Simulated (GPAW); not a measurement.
# SnTe: how losses change with momentum transfer

SnTe in the cubic space group Fm3̄m, a = 6.302 Å. GPAW computed the loss function with PBE in the random-phase approximation, with local fields, on 8 × 8 × 8 k-points and with Lorentzian lines of 0.40 eV full width. Each curve belongs to one momentum that the fast electron hands over, and is widened by a Gaussian of 0.8 eV, much as a spectrometer would do.

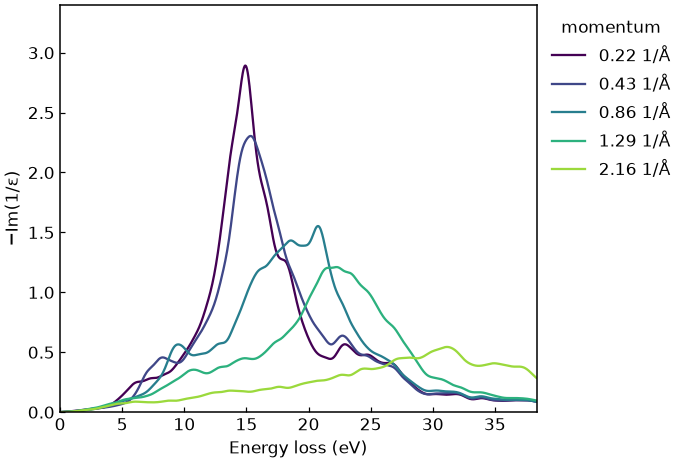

| momentum (1/Å) | highest point (eV) | its height |
| --- | --- | --- |
| 0.22 | 14.9 | 2.89 |
| 0.43 | 15.4 | 2.30 |
| 0.86 | 20.8 | 1.55 |
| 1.29 | 22.2 | 1.21 |
| 2.16 | 31.2 | 0.54 |

The highest point moves up with momentum, from 14.9 to 31.2 eV. Such a step can come from weight that passes from one maximum to another, rather than from one excitation that shifts. The momentum points along a body diagonal of the cube.

Small ripples in the curves can come from the mesh.

Run time: 14 s on 4 MPI ranks of AMD EPYC 9R45 (Zen 5), shared host (GPAW, whole script, PBE, SnTe, 2 atoms, k-mesh 8×8×8, cutoff 450 eV, screening cutoff 50 eV).
